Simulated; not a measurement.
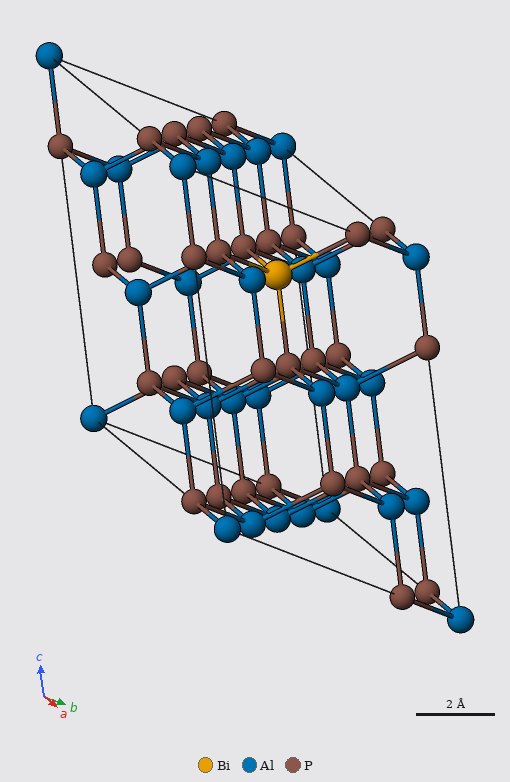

Figure 1. The starting structure (ball-and-stick view of the cell of the calculation, seen slightly off an axis). An atom can appear more than once, as a periodic image.

## Geometry relaxation of Al14BiP16 (part 1 of 4)

System: Al14BiP16 (defect cell, 31 atoms in the cell).
Method: DFT PBEsol, scalar-relativistic, plane waves, PAW, spin-polarised.

The structure derives from a Materials Project entry. It belongs to a series of runs on one base structure; here: Bi after trading places with the vacancy, charge +0, atoms relaxed.

### The input
```yaml
crystal:
  lattice:
    - [5.4711284521, -5.4711284521, -5.4711284521]
    - [-5.4711284521, -5.4711284521, 5.4711284521]
    - [-5.4711284521, 5.4711284521, -5.4711284521]
  atoms:
    - { symbol: Bi, position: [0.75, 0.5, 0.75] }
    - { symbol: Al, position: [0.25, 0.5, 0.25] }
    - { symbol: Al, position: [0.25, 0.75, 0.0] }
    - { symbol: Al, position: [0.0, 0.25, 0.75] }
    - { symbol: Al, position: [0.25, 0.0, 0.75] }
    - { symbol: Al, position: [0.0, 0.5, 0.5] }
    - { symbol: Al, position: [0.0, 0.75, 0.25] }
    - { symbol: Al, position: [0.75, 0.25, 0.0] }
    - { symbol: Al, position: [1.0, 1.0, 1.0] }
    - { symbol: Al, position: [0.75, 0.75, 0.5] }
    - { symbol: Al, position: [0.5, 0.25, 0.25] }
    - { symbol: Al, position: [0.75, 0.0, 0.25] }
    - { symbol: Al, position: [0.5, 0.5, 0.0] }
    - { symbol: Al, position: [0.5, 0.75, 0.75] }
    - { symbol: Al, position: [0.5, 0.0, 0.5] }
    - { symbol: P, position: [0.0, 0.25, 0.5] }
    - { symbol: P, position: [1.0, 0.5, 0.25] }
    - { symbol: P, position: [1.0, 0.75, 1.0] }
    - { symbol: P, position: [0.75, 0.25, 0.75], spin: 0.13 }
    - { symbol: P, position: [1.0, 1.0, 0.75] }
    - { symbol: P, position: [0.75, 0.5, 0.5], spin: 0.13 }
    - { symbol: P, position: [0.75, 0.75, 0.25] }
    - { symbol: P, position: [0.5, 0.25, 0.0] }
    - { symbol: P, position: [0.75, 1.0, 1.0] }
    - { symbol: P, position: [0.5, 0.5, 0.75], spin: 0.12 }
    - { symbol: P, position: [0.5, 0.75, 0.5] }
    - { symbol: P, position: [0.25, 0.25, 0.25] }
    - { symbol: P, position: [0.5, 0.0, 0.25] }
    - { symbol: P, position: [0.25, 0.5, 1.0] }
    - { symbol: P, position: [0.25, 0.75, 0.75] }
    - { symbol: P, position: [0.25, 0.0, 0.5] }
basis:
  ecutwfc: 420
  xc_grid: 2
kpoints:
  mp_grid: { grid: [2, 2, 2], shift: [0.5, 0.5, 0.5] }
hamiltonian:
  xc: pbesol
scf:
  occupations: { method: gaussian, width: 0.02 }
output:
  forces: true
  stress: false
  eigenvalues: true
  populations: true
  write_density: true
  write_potential: true
  elf: true
  volumetric_format: npy
magnetization:
  spin_polarized: true
relax:
  adjacent_minimum: "off"
  f_tol: 0.02
  max_steps: 60
```

Hardware: 4 threads of Intel Xeon @ 2.50GHz (Skylake/Cascade Lake), 32 GiB of memory available, shared host.

Command:
```bash
dft run input.yaml --threads 4 --pin off --max-ram 10240MiB --backend cpu --events-out ev --progress --plain --runs-dir out
```

### The program's output
```
Engine: dft, x86_64-unknown-linux-gnu
Pseudopotentials: kind: paw
Pseudopotential: Bi, paw, valence charge 15, recommended cutoff 420 eV (normal), Bi.paw
Pseudopotential: Al, paw, valence charge 3, recommended cutoff 420 eV (normal), Al.paw
Pseudopotential: P, paw, valence charge 5, recommended cutoff 420 eV (normal), P.paw
Functional definition: PBEsol
  exchange = pbesol_x
  correlation = pbesol_c
Crystal: 31 atoms, lattice volume = 655.075 Å³
Basis set: ecut = 420 eV, 12839 PW (Γ), exchange–correlation on 128×128×128 points (8 copies of the dense FFT grid, shifted against one another)
Bands: 100, of which v1, the nominal top of the filled ones, is band 69 counted from 1 (68 counted from 0)
Symmetry: 2 space group operations
Space group: Cm (ITA 8), of the structure as read, at distance tolerance 8.7e-5 Å
Magnetic group: BNS 8.32 (UNI 39), of the structure as read, at distance tolerance 8.7e-5 Å
k-points: 3 of 8 (time reversal used)
Non-local potential: Bi, projectors of the file, l = 0: 2, l = 1: 2, l = 2: 2, l = 3: 2
Non-local potential: Al, projectors of the file, l = 0: 2, l = 1: 2, l = 2: 1
Non-local potential: P, projectors of the file, l = 0: 2, l = 1: 2, l = 2: 2
PAW form: soft (Blöchl's): semilocal exchange-correlation on the pseudo side does not see the compensation charge
PAW frozen core: Bi, regenerated for the run's functional, and the local potential with it (the file was generated under x = pbe(κ = 0.804, μ = 0.2195149727645171), c = pbe(β = 0.06672455060314922))
PAW frozen core: Al, regenerated for the run's functional, and the local potential with it (the file was generated under x = pbe(κ = 0.804, μ = 0.2195149727645171), c = pbe(β = 0.06672455060314922))
PAW frozen core: P, regenerated for the run's functional, and the local potential with it (the file was generated under x = pbe(κ = 0.804, μ = 0.2195149727645171), c = pbe(β = 0.06672455060314922))
PAW one-centre angular grid: Bi, 590 points (default); XC on 64 Gauss nodes
PAW one-centre angular grid: Al, 110 points (default); XC on 64 Gauss nodes
PAW one-centre angular grid: P, 110 points (default); XC on 64 Gauss nodes
Initial density: superposition of atomic densities (chi_scale 0.1, normalization cell)
Starting moments: Σ|m| = 0.38 μB on 3 of 31 sites
Initial wavefunctions: pseudopotential atomic-orbital guess
Functional: x = pbesol(κ = 0.804, μ = 0.12345679012345678), c = pbesol(β = 0.046)
SCF iter   1: F=—  HF=-31442.851712 eV  |F-HF|=—  |Δ(HF+E_count)|=         —  Δρ=2.26e-2 (↑2.25e-2 ↓2.26e-2)  dr2=2.09e1  dr2_m=4.47e-3  M=0.117 μB ∫|m|=0.156 μB  β_m=0.30  ethr=3.10e-3  ⟨swp⟩=8.2  Hψ=3063  notcnv=0  defer=82
preconditioner: auto → Resta (q_TF=auto, 2.102 Å⁻¹)  ε∞=4.5  [insulator: Δε(μ)=0.022 eV  Ē_g=8.690 eV  σ=0.020 eV  W_gap=0.56  n_scr=86 (ndim 8)  ℏωp=16.3 eV  f_vac=0.000  D(μ)=17.77/eV (n_scr^D=134)  ε∞_Penn≈4.5]
spin=Collinear: Resta preconditioning applied to the charge; magnetization (m = ρ↑ − ρ↓) channel mixes plain (no charge-response kernel on spin).
SCF iter   2: F=—  HF=-31439.233608 eV  |F-HF|=—  |Δ(HF+E_count)|=    3.62e0  Δρ=1.60e-2 (↑1.57e-2 ↓1.60e-2)  dr2=9.15e0  dr2_m=3.08e-3  M=0.026 μB ∫|m|=0.079 μB  β_m=0.30  ethr=3.10e-3  ⟨swp⟩=4.0  Hψ=1120  notcnv=0  defer=150
SCF iter   3: F=—  HF=-31436.605734 eV  |F-HF|=—  |Δ(HF+E_count)|=    2.63e0  Δρ=4.64e-3 (↑4.58e-3 ↓4.64e-3)  dr2=5.60e-1  dr2_m=1.78e-3  M=0.094 μB ∫|m|=0.122 μB  β_m=0.30  ethr=3.10e-3  ⟨swp⟩=5.3  Hψ=940  notcnv=0  defer=154
SCF iter   4: F=—  HF=-31436.513864 eV  |F-HF|=—  |Δ(HF+E_count)|=   9.19e-2  Δρ=2.65e-3 (↑2.65e-3 ↓2.64e-3)  dr2=1.83e-1  dr2_m=9.78e-4  M=0.011 μB ∫|m|=0.051 μB  β_m=0.30  ethr=4.09e-4  ⟨swp⟩=3.2  Hψ=989  notcnv=0  defer=158
SCF iter   5: F=—  HF=-31436.501430 eV  |F-HF|=—  |Δ(HF+E_count)|=   1.24e-2  Δρ=8.97e-4 (↑8.97e-4 ↓8.51e-4)  dr2=2.61e-2  dr2_m=5.21e-4  M=0.027 μB ∫|m|=0.052 μB  β_m=0.30  ethr=1.34e-4  ⟨swp⟩=3.2  Hψ=886  notcnv=0  defer=160
SCF iter   6: F=—  HF=-31436.504163 eV  |F-HF|=—  |Δ(HF+E_count)|=   2.73e-3  Δρ=5.76e-4 (↑5.76e-4 ↓5.30e-4)  dr2=6.64e-3  dr2_m=3.11e-4  M=0.058 μB ∫|m|=0.073 μB  β_m=0.30  ethr=1.90e-5  ⟨swp⟩=2.0  Hψ=476  notcnv=0  defer=160
SCF iter   7: F=—  HF=-31436.507548 eV  |F-HF|=—  |Δ(HF+E_count)|=   3.39e-3  Δρ=2.80e-4 (↑2.74e-4 ↓2.80e-4)  dr2=9.41e-4  dr2_m=1.91e-4  M=0.066 μB ∫|m|=0.078 μB  β_m=0.30  ethr=4.85e-6  ⟨swp⟩=2.0  Hψ=730  notcnv=0  defer=160
Mixer restart at iter 7: flushing history
spin-set hold released at iteration 7 (site moments contracting): the magnetisation degrees of freedom join the quasi-Newton model from the next iteration; the mixer history was flushed
SCF iter   8: F=—  HF=-31436.507812 eV  |F-HF|=—  |Δ(HF+E_count)|=   2.64e-4  Δρ=2.22e-4 (↑2.17e-4 ↓2.22e-4)  dr2=5.52e-4  dr2_m=1.37e-4  M=0.081 μB ∫|m|=0.089 μB  β_m=0.65  ethr=6.87e-7  ⟨swp⟩=1.3  Hψ=442  notcnv=0  defer=160
SCF iter   9: F=—  HF=-31436.508548 eV  |F-HF|=—  |Δ(HF+E_count)|=   7.36e-4  Δρ=1.30e-4 (↑1.20e-4 ↓1.30e-4)  dr2=1.85e-4  dr2_m=7.91e-5  M=0.134 μB ∫|m|=0.139 μB  β_m=0.71  ethr=4.03e-7  ⟨swp⟩=2.5  Hψ=820  notcnv=0  defer=160
SCF iter  10: F=—  HF=-31436.508873 eV  |F-HF|=—  |Δ(HF+E_count)|=   3.25e-4  Δρ=2.62e-4 (↑2.42e-4 ↓2.62e-4)  dr2=1.14e-3  dr2_m=3.09e-4  M=0.209 μB ∫|m|=0.213 μB  β_m=0.85  ethr=1.35e-7  ⟨swp⟩=2.3  Hψ=747  notcnv=0  defer=160  recentre
SCF iter  11: F=—  HF=-31436.509189 eV  |F-HF|=—  |Δ(HF+E_count)|=   3.16e-4  Δρ=3.04e-4 (↑2.83e-4 ↓3.04e-4)  dr2=1.60e-3  dr2_m=4.15e-4  M=0.255 μB ∫|m|=0.260 μB  β_m=0.35  ethr=1.35e-7  ⟨swp⟩=2.0  Hψ=798  notcnv=0  defer=160
SCF iter  12: F=-31436.510289 eV  HF=-31436.510067 eV  |F-HF|=2.22e-4  |Δ(HF+E_count)|=   8.78e-4  Δρ=4.20e-4 (↑3.67e-4 ↓4.20e-4)  dr2=1.29e-3  dr2_m=8.54e-4  M=0.369 μB ∫|m|=0.376 μB  β_m=0.40  ethr=1.35e-7  ⟨swp⟩=3.0  Hψ=869  notcnv=0  defer=160
SCF iter  13: F=-31436.522916 eV  HF=-31436.515093 eV  |F-HF|=7.82e-3  |Δ(HF+E_count)|=   5.03e-3  Δρ=1.09e-3 (↑1.09e-3 ↓1.01e-3)  dr2=2.59e-3  dr2_m=6.44e-3  M=0.772 μB ∫|m|=0.778 μB  β_m=0.68  ethr=1.35e-7  ⟨swp⟩=3.2  Hψ=1144  notcnv=0  defer=160
SCF iter  14: F=-31436.531755 eV  HF=-31436.533845 eV  |F-HF|=2.09e-3  |Δ(HF+E_count)|=   1.88e-2  Δρ=1.01e-3 (↑1.01e-3 ↓9.72e-4)  dr2=1.17e-2  dr2_m=5.06e-3  M=1.000 μB ∫|m|=1.017 μB  β_m=0.84  ethr=1.35e-7  ⟨swp⟩=3.8  Hψ=1160  notcnv=0  defer=160
SCF iter  15: F=-31436.514486 eV  HF=-31436.541021 eV  |F-HF|=2.65e-2  |Δ(HF+E_count)|=   7.18e-3  Δρ=9.99e-4 (↑8.84e-4 ↓9.99e-4)  dr2=3.60e-2  dr2_m=2.93e-3  M=1.000 μB ∫|m|=1.024 μB  β_m=0.84  ethr=1.35e-7  ⟨swp⟩=3.7  Hψ=1125  notcnv=0  defer=160  recentre
SCF iter  16: F=-31436.513622 eV  HF=-31436.511055 eV  |F-HF|=2.57e-3  |Δ(HF+E_count)|=   3.00e-2  Δρ=5.53e-4 (↑5.53e-4 ↓5.30e-4)  dr2=2.10e-4  dr2_m=1.74e-3  M=0.485 μB ∫|m|=0.493 μB  β_m=0.84  ethr=1.35e-7  ⟨swp⟩=4.8  Hψ=1265  notcnv=0  defer=160  recentre
SCF iter  17: F=-31436.514383 eV  HF=-31436.511593 eV  |F-HF|=2.79e-3  |Δ(HF+E_count)|=   5.38e-4  Δρ=6.72e-4 (↑6.72e-4 ↓6.23e-4)  dr2=1.22e-3  dr2_m=2.44e-3  M=0.549 μB ∫|m|=0.556 μB  β_m=0.36  ethr=1.35e-7  ⟨swp⟩=2.2  Hψ=897  notcnv=0  defer=160  recentre
SCF iter  18: F=-31436.538840 eV  HF=-31436.537171 eV  |F-HF|=1.67e-3  |Δ(HF+E_count)|=   2.56e-2  Δρ=7.68e-4 (↑6.74e-4 ↓7.68e-4)  dr2=3.35e-3  dr2_m=2.88e-3  M=1.000 μB ∫|m|=1.025 μB  β_m=0.92  ethr=1.35e-7  ⟨swp⟩=4.8  Hψ=1277  notcnv=0  defer=160
SCF iter  19: F=-31436.541209 eV  HF=-31436.539866 eV  |F-HF|=1.34e-3  |Δ(HF+E_count)|=   2.70e-3  Δρ=3.86e-4 (↑3.72e-4 ↓3.86e-4)  dr2=7.03e-5  dr2_m=8.55e-4  M=1.000 μB ∫|m|=1.054 μB  β_m=0.96  ethr=1.35e-7  ⟨swp⟩=4.0  Hψ=1203  notcnv=0  defer=160
SCF iter  20: F=-31436.539110 eV  HF=-31436.534581 eV  |F-HF|=4.53e-3  |Δ(HF+E_count)|=   5.29e-3  Δρ=8.42e-4 (↑8.42e-4 ↓8.04e-4)  dr2=1.91e-3  dr2_m=3.94e-3  M=1.000 μB ∫|m|=1.021 μB  β_m=0.96  ethr=5.13e-8  ⟨swp⟩=5.0  Hψ=1387  notcnv=0  defer=160  recentre
SCF iter  21: F=-31436.541964 eV  HF=-31436.541975 eV  |F-HF|=1.05e-5  |Δ(HF+E_count)|=   7.39e-3  Δρ=2.90e-5 (↑2.90e-5 ↓2.71e-5)  dr2=1.97e-5  dr2_m=2.35e-6  M=1.000 μB ∫|m|=1.053 μB  β_m=0.93  ethr=5.13e-8  ⟨swp⟩=4.5  Hψ=1476  notcnv=0  defer=160
SCF iter  22: F=-31436.541972 eV  HF=-31436.541976 eV  |F-HF|=4.12e-6  |Δ(HF+E_count)|=   1.28e-6  Δρ=1.34e-5 (↑6.10e-6 ↓1.34e-5)  dr2=5.73e-6  dr2_m=3.43e-7  M=1.000 μB ∫|m|=1.054 μB  β_m=0.95  ethr=7.30e-9  ⟨swp⟩=27.2  Hψ=7458  notcnv=0
SCF iter  23: F=-31436.541976 eV  HF=-31436.541976 eV  |F-HF|=1.67e-7  |Δ(HF+E_count)|=   3.15e-7  Δρ=2.74e-6 (↑1.99e-6 ↓2.74e-6)  dr2=2.79e-7  dr2_m=1.45e-8  M=1.000 μB ∫|m|=1.054 μB  β_m=0.95  ethr=4.18e-9  ⟨swp⟩=12.2  Hψ=4414  notcnv=0
SCF iter  24: F=-31436.541976 eV  HF=-31436.541976 eV  |F-HF|=1.14e-8  |Δ(HF+E_count)|=  9.06e-10  Δρ=7.56e-7 (↑6.21e-7 ↓7.56e-7)  dr2=2.22e-8  dr2_m=5.53e-10  M=1.000 μB ∫|m|=1.054 μB  ethr=2.04e-10  ⟨swp⟩=12.0  Hψ=3931  notcnv=0
at 6 of the mixer's solves, the last at iteration 18, it left a direction of its history that read negative out of its fit and stepped the other way along it
SCF 1 converged in 24 iterations: F = -31436.541976 eV  dr2 = 2.22e-8
  greatest PAW one-centre occupation: 0.988 electrons in one spin orbital (limit 2), on the Bi atom at site 0 (counted from 0), in its partial waves of l = 2
relax step   1: F+E_penalty+E_count = -31436.54197583 eV  Δ(F+E_penalty+E_count) = +0.000e0 eV  max|allowed force component| = 1.826e0 eV/Å  Δτ_max = 0.0000 Å  (24 SCF iters, dr2 threshold 1.00e-5 eV, accepted)
Initial density: handed on by an earlier stage of this run
Starting moments: Σ|m| = 0.38 μB on 3 of 31 sites; this step starts from the density that it was given
Initial wavefunctions: those handed on with the density
iter 1 solved again at ethr=2.03e-4 eV; its pass at ethr=3.10e-3 eV (dr2=2.78e-1 eV) is discarded
SCF iter   1: F=—  HF=-31438.013588 eV  |F-HF|=—  |Δ(HF+E_count)|=         —  Δρ=2.79e-3 (↑2.76e-3 ↓2.79e-3)  dr2=2.80e-1  dr2_m=4.19e-4  M=1.000 μB ∫|m|=1.055 μB  β_m=0.30  ethr=2.03e-4  ⟨swp⟩=1.5  Hψ=2830  notcnv=0  defer=160
preconditioner: auto → Resta (q_TF=auto, 2.102 Å⁻¹)  ε∞=4.9  [insulator: Δε(μ)=0.069 eV  Ē_g=8.325 eV  σ=0.020 eV  W_gap=0.50  n_scr=86 (ndim 8)  ℏωp=16.3 eV  f_vac=0.000  D(μ)=14.11/eV (n_scr^D=78)  ε∞_Penn≈4.9]
spin=Collinear: Resta preconditioning applied to the charge; magnetization (m = ρ↑ − ρ↓) channel mixes plain (no charge-response kernel on spin).
SCF iter   2: F=—  HF=-31437.971001 eV  |F-HF|=—  |Δ(HF+E_count)|=   4.26e-2  Δρ=1.98e-3 (↑1.98e-3 ↓1.97e-3)  dr2=1.32e-1  dr2_m=2.12e-4  M=1.000 μB ∫|m|=1.058 μB  β_m=0.64  ethr=2.03e-4  ⟨swp⟩=2.0  Hψ=444  notcnv=0  defer=160
preconditioner: auto → Kerker (q_TF=auto, 2.102 Å⁻¹)  [metal: Δε(μ)=0.071 eV  Ē_g=8.325 eV  σ=0.020 eV  W_gap=0.50  n_scr=86 (ndim 8)  ℏωp=16.3 eV  f_vac=0.000  D(μ)=14.10/eV (n_scr^D=78)]
spin=Collinear: Kerker preconditioning applied to the charge; magnetization (m = ρ↑ − ρ↓) channel mixes plain (no charge-response kernel on spin).
SCF iter   3: F=—  HF=-31437.948109 eV  |F-HF|=—  |Δ(HF+E_count)|=   2.29e-2  Δρ=4.57e-4 (↑4.57e-4 ↓3.91e-4)  dr2=1.68e-2  dr2_m=1.99e-5  M=1.000 μB ∫|m|=1.052 μB  β_m=0.82  ethr=9.67e-5  ⟨swp⟩=3.0  Hψ=873  notcnv=0  defer=162
SCF iter   4: F=—  HF=-31437.945629 eV  |F-HF|=—  |Δ(HF+E_count)|=   2.48e-3  Δρ=2.43e-4 (↑2.43e-4 ↓2.28e-4)  dr2=2.75e-3  dr2_m=2.00e-6  M=1.000 μB ∫|m|=1.050 μB  β_m=0.90  ethr=1.23e-5  ⟨swp⟩=3.0  Hψ=1021  notcnv=0  defer=162
SCF iter   5: F=—  HF=-31437.944982 eV  |F-HF|=—  |Δ(HF+E_count)|=   6.46e-4  Δρ=8.73e-5 (↑8.73e-5 ↓8.28e-5)  dr2=4.25e-4  dr2_m=8.68e-7  M=1.000 μB ∫|m|=1.050 μB  β_m=0.95  ethr=2.01e-6  ⟨swp⟩=2.0  Hψ=741  notcnv=0  defer=162
SCF iter   6: F=-31437.944840 eV  HF=-31437.944890 eV  |F-HF|=5.04e-5  |Δ(HF+E_count)|=   9.22e-5  Δρ=2.28e-5 (↑2.00e-5 ↓2.28e-5)  dr2=6.38e-5  dr2_m=1.23e-7  M=1.000 μB ∫|m|=1.050 μB  ethr=7.30e-8  ⟨swp⟩=23.5  Hψ=7130  notcnv=0
SCF 2 converged in 6 iterations: F = -31437.944840 eV  dr2 = 6.38e-5
relax step   2: F+E_penalty+E_count = -31437.94483965 eV  Δ(F+E_penalty+E_count) = -1.403e0 eV  max|allowed force component| = 7.606e-1 eV/Å  Δτ_max = 0.1945 Å  (6 SCF iters, dr2 threshold 1.00e-4 eV, accepted)
[... from here on the SCF iterations and repeated set-up lines of each step are left out, up to the last step ...]
SCF 3 converged in 7 iterations: F = -31438.261005 eV  dr2 = 7.86e-7
relax step   3: F+E_penalty+E_count = -31438.26100481 eV  Δ(F+E_penalty+E_count) = -3.162e-1 eV  max|allowed force component| = 2.494e-1 eV/Å  Δτ_max = 0.1965 Å  (7 SCF iters, dr2 threshold 3.62e-5 eV, accepted)
SCF 4 converged in 8 iterations: F = -31438.322759 eV  dr2 = 2.77e-8
relax step   4: F+E_penalty+E_count = -31438.32275899 eV  Δ(F+E_penalty+E_count) = -6.175e-2 eV  max|allowed force component| = 1.306e-1 eV/Å  Δτ_max = 0.1238 Å  (8 SCF iters, dr2 threshold 6.68e-6 eV, accepted)
SCF 5 converged in 8 iterations: F = -31438.331814 eV  dr2 = 2.57e-8
relax step   5: F+E_penalty+E_count = -31438.33181351 eV  Δ(F+E_penalty+E_count) = -9.055e-3 eV  max|allowed force component| = 2.435e-1 eV/Å  Δτ_max = 0.0866 Å  (8 SCF iters, dr2 threshold 1.83e-6 eV, accepted)
SCF 6 converged in 7 iterations: F = -31438.406622 eV  dr2 = 3.69e-7
relax step   6: F+E_penalty+E_count = -31438.40662234 eV  Δ(F+E_penalty+E_count) = -7.481e-2 eV  max|allowed force component| = 3.282e-1 eV/Å  Δτ_max = 0.1903 Å  (7 SCF iters, dr2 threshold 1.63e-5 eV, accepted)
SCF 7 converged in 6 iterations: F = -31438.503604 eV  dr2 = 3.70e-6
relax step   7: F+E_penalty+E_count = -31438.50360417 eV  Δ(F+E_penalty+E_count) = -9.698e-2 eV  max|allowed force component| = 2.234e-1 eV/Å  Δτ_max = 0.1948 Å  (6 SCF iters, dr2 threshold 1.00e-4 eV, accepted)
SCF 8 converged in 7 iterations: F = -31438.528820 eV  dr2 = 6.28e-7
relax step   8: F+E_penalty+E_count = -31438.52881963 eV  Δ(F+E_penalty+E_count) = -2.522e-2 eV  max|allowed force component| = 3.803e-1 eV/Å  Δτ_max = 0.1932 Å  (7 SCF iters, dr2 threshold 2.31e-5 eV, accepted)
SCF 9 converged in 6 iterations: F = -31438.558785 eV  dr2 = 6.33e-7
relax step   9: F+E_penalty+E_count = -31438.55878455 eV  Δ(F+E_penalty+E_count) = -2.996e-2 eV  max|allowed force component| = 1.319e-1 eV/Å  Δτ_max = 0.0621 Å  (6 SCF iters, dr2 threshold 6.70e-5 eV, accepted)
SCF 10 converged in 8 iterations: F = -31438.541246 eV  dr2 = 1.01e-8
relax step  10: F+E_penalty+E_count = -31438.54124641 eV  Δ(F+E_penalty+E_count) = +1.754e-2 eV  max|allowed force component| = 3.515e-1 eV/Å  Δτ_max = 0.1829 Å  (8 SCF iters, dr2 threshold 2.09e-6 eV, rejected (line search))
SCF 11 converged in 8 iterations: F = -31438.566095 eV  dr2 = 3.47e-9
relax step  11: F+E_penalty+E_count = -31438.56609527 eV  Δ(F+E_penalty+E_count) = -7.311e-3 eV  max|allowed force component| = 8.012e-2 eV/Å  Δτ_max = 0.0883 Å  (8 SCF iters, accepted)
SCF 12 converged in 8 iterations: F = -31438.567545 eV  dr2 = 1.05e-9
relax step  12: F+E_penalty+E_count = -31438.56754543 eV  Δ(F+E_penalty+E_count) = -1.450e-3 eV  max|allowed force component| = 3.864e-2 eV/Å  Δτ_max = 0.0218 Å  (8 SCF iters, dr2 threshold 7.72e-7 eV, accepted)
```

The PBEsol relaxation behind this (31 atoms in its input) took 5.1 min (wall time) on 4 threads of Intel Xeon Platinum 8259CL (Skylake/Cascade Lake). The machine was shared, and the program was a development build.
